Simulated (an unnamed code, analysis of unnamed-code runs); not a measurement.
# Charge state −1 of C_N in AlN (P6_3mc), part 2 of 2

Aim: the structure, spin and electronic states of C_N in AlN (P6_3mc) with charge −1. The model is a cell of 128 host atoms with 1 N taken out and 1 C put in.

unnamed code; plane-wave PAW DFT, LDA; relaxation and single points of a defect supercell at fixed charge in a uniform background.

So far: Starting point; Geometry, LDA.

### 3. Single point on the relaxed structure

Level of this step: plane-wave PAW DFT, LDA; single point of a charged defect supercell on the structure relaxed with LDA (unnamed code).

This run also reports how far each state near the gap is spread.

The input, qm1.point/input.yaml:

```yaml
crystal:
  checkpoint: "../qm1.relax_smeared.run"
  host: checkpoint
total_charge: -1
basis:
  ecutwfc: 420
  xc_grid: 2
hamiltonian:
  xc: lda
kpoints:
  mp_grid: { grid: [1, 1, 1] }
scf:
  occupations: { method: fermi_dirac, width: 0.01 }
  max_iter: 100
output:
  forces: true
  eigenvalues: true
  charged_corrections:
    epsilon: [4.5, 4.5, 4.73]
    static_epsilon: [8.21, 8.21, 9.77]
    defect_position: [0.553083, 0.386417, 0.5]
  eigenstates: { localisation: true }
  populations: true
  band_densities: [{ bands: [v1, v1] }, { bands: [c1, c1] }]
  write_density: true
  write_potential: true
  volumetric_format: npy
  elf: true
checkpoint:
  write: "../qm1.point.run"
  compress: false
  write_wavefunctions: false
  write_every: 100000
```

On the command line:

```sh
> dft run input.yaml --threads 4 --pin off --max-ram 7536MiB --backend cpu --events-out ev --progress --plain --runs-dir out
```

Numbers of over 12 decimals in the logs are rounded to 6 here.

The program printed:

```text
[...]
crystal.checkpoint: the structure is that of <dir>, a `relax` run, at its step 6: its result, under lda at a charge of -1 e; 128 atoms read, 0 with a starting moment; no density is read with it (checkpoint.read); crystal.structure_sha256 for this input is
[...]
Crystal: 128 atoms, lattice volume = 1306.973 Å³
Basis set: ecut = 420 eV, 25531 PW (Γ), exchange–correlation on 200×200×160 points (8 copies of the dense FFT grid, shifted against one another)
Bands: 384, of which v1, the nominal top of the filled ones, is band 256 counted from 1 (255 counted from 0)
Symmetry: 1 space group operations
[...]
k-points: 1
[...]
SCF iter   1: F=—  HF=-56806.400348 eV  |F-HF|=—  |Δ(HF+E_count)|=         —  Δρ=1.07e-2  dr2=1.75e0  ethr=1.77e-3  ⟨swp⟩=6.0  Hψ=1753  notcnv=0  defer=46
[...]
SCF iter   8: F=-56805.840678 eV  HF=-56805.840678 eV  |F-HF|=8.52e-9  |Δ(HF+E_count)|=   1.04e-7  Δρ=1.24e-6  dr2=2.39e-8  ethr=1.95e-11  ⟨swp⟩=25.0  Hψ=3529  notcnv=0
SCF 1 converged in 8 iterations: F = -56805.840678 eV  dr2 = 2.39e-8
[...]
SCF converged after 8 iterations
Free energy (F): -56805.840678 eV
[...]
Internal energy: -56805.840678 eV  (E = F + TS)
E sigma→0 (E₀):  -56805.840678 eV
Fermi energy:    9.727592 eV
[...]
--- Forces (eV/Å), atoms counted from 1 ---
  atom   1  Al    -0.00005379     0.00096466     0.00007555
  atom   2  Al    -0.00141474     0.00055411    -0.00064041
  [... 5 atoms left out ...]
  atom   8  Al     0.00005710    -0.00069780     0.00075411
  [... 2 atoms left out ...]
  atom  11  N      0.00034708    -0.00147638    -0.00117404
  [... 8 atoms left out ...]
  atom  20  Al    -0.00047472     0.00048870     0.00165491
  [... 65 atoms left out ...]
  atom  86  Al     0.00013764    -0.00001184     0.00084785
  [... 2 atoms left out ...]
  atom  89  N     -0.00045162    -0.00061444    -0.00034742
  atom  90  N      0.00080147     0.00005347    -0.00043546
  [... 3 atoms left out ...]
  atom  94  C      0.00058946    -0.00131681    -0.00301326
  [... 18 atoms left out ...]
  atom 113  Al     0.00011157    -0.00047415     0.00228791
  [... 3 atoms left out ...]
  atom 117  Al     0.00176376     0.00100052     0.00192254
  [... 5 atoms left out ...]
  atom 123  N     -0.00104481    -0.00001490     0.00048039
  [... 5 atoms left out ...]
  max |Σ_I F_I| component: 3.53e-5 eV/Å
[...]
F Makov-Payne    = n/a  (the rows are of the electrons' constant alone; dft place-levels tells what screens the charge)
[...]
--- Band table (eV) ---
[...]
--- Löwdin populations: 128 sites ---
  site symbol       q [e]
     0     Al      1.9216
     1     Al      1.9211
  [... 5 atoms left out ...]
     7     Al      1.9762
  [... 2 atoms left out ...]
    10      N      6.0197
  [... 8 atoms left out ...]
    19     Al      1.9798
  [... 65 atoms left out ...]
    85     Al      1.9765
  [... 2 atoms left out ...]
    88      N      6.0194
    89      N      6.0198
  [... 3 atoms left out ...]
    93      C      5.2715
  [... 18 atoms left out ...]
   112     Al      1.9150
  [... 3 atoms left out ...]
   116     Al      1.9762
  [... 5 atoms left out ...]
   122      N      6.0232
  [... 5 atoms left out ...]
  spilling = 0.008171 (of n_electrons = 512.000000)
--- Band densities, each state counted as filled ---
  window                                       electrons  max residual (eV)  cut levels
  bands: [v1, v1]                               2.000000             1.0e-9           0
  bands: [c1, c1]                               2.000000             7.4e-5           0
```

It took 14 s on 4 threads of Intel Xeon Platinum 8488C (Sapphire Rapids), shared host; peak memory 1.9 GiB.

States next to the filling edge at the first k-point, on the run's own zero (eigenstates.tsv). The participation number counts the atoms that a state is spread over, of 128; bands count from 0.

| spin | band | energy (eV) | occupation | participation | largest share on | share |
| --- | --- | --- | --- | --- | --- | --- |
| both | 250 | 6.818 | 2.00 | 72.2 | N44 | 0.03 |
| both | 251 | 6.819 | 2.00 | 76.8 | N28 | 0.02 |
| both | 252 | 7.028 | 2.00 | 77.2 | N127 | 0.02 |
| both | 253 | 7.845 | 2.00 | 4.7 | C94 | 0.44 |
| both | 254 | 7.865 | 2.00 | 4.8 | C94 | 0.43 |
| both | 255 | 7.906 | 2.00 | 5.0 | C94 | 0.42 |
| both | 256 | 11.549 | 0.00 | 124.4 | N47 | 0.01 |
| both | 257 | 12.352 | 0.00 | 111.2 | Al33 | 0.01 |
| both | 258 | 12.357 | 0.00 | 109.4 | Al52 | 0.01 |
| both | 259 | 12.363 | 0.00 | 109.4 | Al98 | 0.02 |
| both | 260 | 12.372 | 0.00 | 107.6 | Al22 | 0.02 |

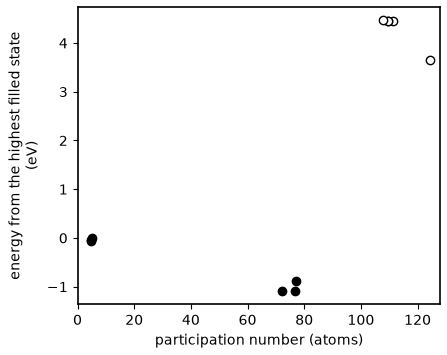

States next to the filling edge at the first k-point: energy against spread. Filled marks are occupied, open marks empty.

Under LDA at the zone centre alone, the highest filled state is spread over 5 of 128 atoms, and the lowest empty one, 3.64 eV above it, is spread over 124 of 128 atoms.

Löwdin populations of the atoms near the centre, and their excess over far atoms of the same element, which can also hold differences between inequivalent host sites (the log counts sites from 0):

| atom | distance from the centre (Å) | electrons | excess |
| --- | --- | --- | --- |
| C94 | 0.04 | 5.272 | - |
| Al20 | 1.86 | 1.980 | 0.057 |
| Al117 | 1.88 | 1.976 | 0.053 |
| Al8 | 1.88 | 1.976 | 0.053 |
| Al86 | 1.89 | 1.977 | 0.053 |
| Al113 | 2.98 | 1.915 | -0.008 |
| N90 | 3.07 | 6.020 | -0.001 |
| N11 | 3.08 | 6.020 | -0.001 |

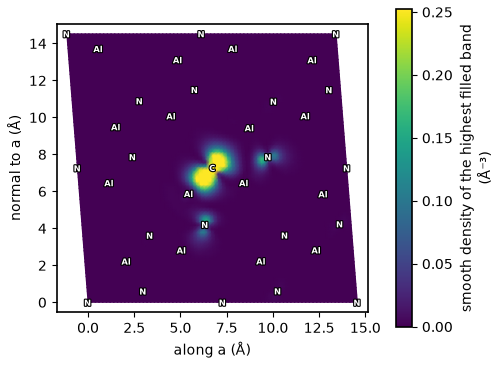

Smooth density of the highest filled band in the ab plane at fractional z = 0.500, through the centre, with atoms of Al and N and C within 0.45 Å of it.

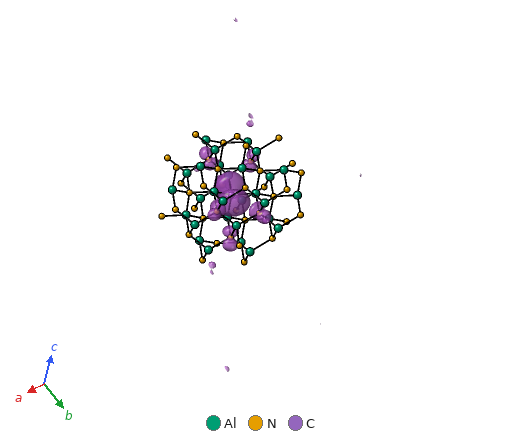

Surface of smooth density of the highest filled band = 0.021 Å⁻³, which holds about 70 % of the integral of its size. Atoms within 5.5 Å of the centre are drawn.

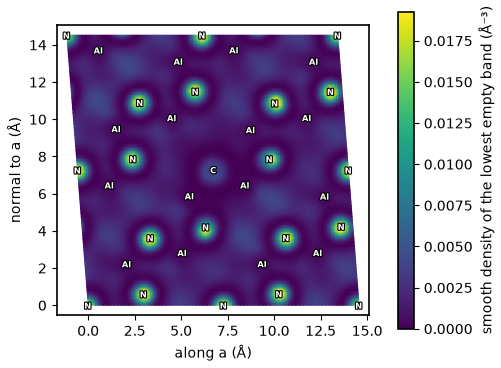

Smooth density of the lowest empty band in the ab plane at fractional z = 0.500, through the centre, with atoms of Al and N and C within 0.45 Å of it.

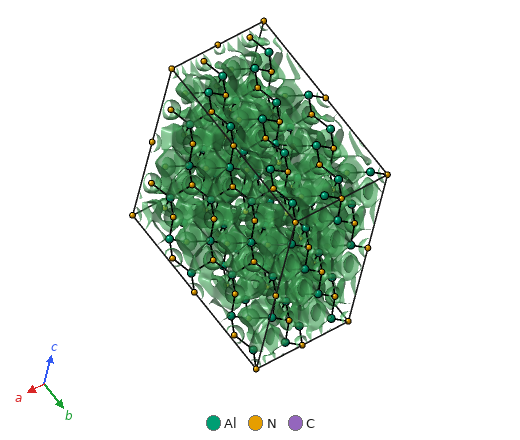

Surface of smooth density of the lowest empty band = 0.0015 Å⁻³, which holds about 70 % of the integral of its size. Bonds to atoms that aren't drawn are left out. C lies hidden behind other atoms in this view.

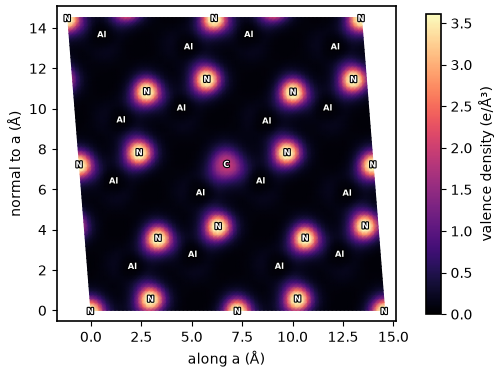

Valence density in the ab plane at fractional z = 0.500, through the centre, with atoms of Al and N and C within 0.45 Å of it. It is the smooth field of the valence electrons, not physical close to the nuclei.

From the caveats of place-levels on the LDA run of this state at the zone centre alone, each cut to its opening words:

- charge −1: it parts from the run at its places by a charge that spreads by about 1.4 Å along one vector (1.1 Å or more is wide), by its potential at epsilon [4.5, 4.5, [...]
- charge −1: its only k-point is the zone centre, where a defect's energies can be off by tenths of an eV or more

### 4. What came out

```yaml
charge: −1
total_moment: none, the run has no spin polarisation
energy_gained_in_the_first_finished_relaxation_of_this_state_as_set_up: 3.50 eV, from the randomly displaced start
largest_displacement_from_the_ideal_sites: 0.07 Å
neighbours_of_c94: Al 1.87, Al 1.87, Al 1.87, Al 1.90, Al 2.95, N 3.07, N 3.07, N 3.07, N 3.11, N 3.11, N 3.11, N 3.12, N 3.12, N 3.12 Å
move_of_c94_off_its_site: 0.04 Å
highest_filled_state_at_the_first_k_point: spread over 5 of 128 atoms
lowest_empty_state_at_the_first_k_point: 3.64 eV above it, spread over 124 of 128 atoms
```

At charge −1 the cell relaxes by 3.50 eV from its start (a figure that depends in part on that start) in its first finished relaxation; after the last one (LDA) atoms stand up to 0.07 Å from the ideal sites; at the first k-point the highest filled state is spread over 5 of 128 atoms and the lowest empty one lies 3.64 eV above it. place-levels (LDA) holds charge −1 at 0 μB, and puts (0/−1) at 0.94 eV above the valence top, with a gap of 4.42 eV. The energy fell by 3.503 eV from the randomly displaced start; against the sites as typed, Al113 ends farthest off, by 0.07 Å, once the mean shift is taken out. Against a neutral run at the same places, place-levels reads the difference in charge as wide (1.35 Å where it is widest against the cell, wide from 1.07 Å); the carrier so read can be that of either run. Keep in mind: sampling at the zone centre alone can move energies of charged and open-shell states by tenths of an eV or more in cells of this size; LDA makes the gap too small and tends to spread out bound carriers.

[Logs are printed without paths, hosts, clocks, repeated set-up lines and the standing remarks that a program may print on its own settings, such as how far it seeks lower states.]

[Hosts, paths, dates, database ids (printed as entryN), source tags and the programs' standing remarks are cut or masked in the printed files.]

[A defect's name tells the site on which it was built; relaxed atoms can leave that site.]

[For some hosts the program warned that the k-mesh of the response run may be too coarse for force constants and the static dielectric constant; such warnings are not shown here.]
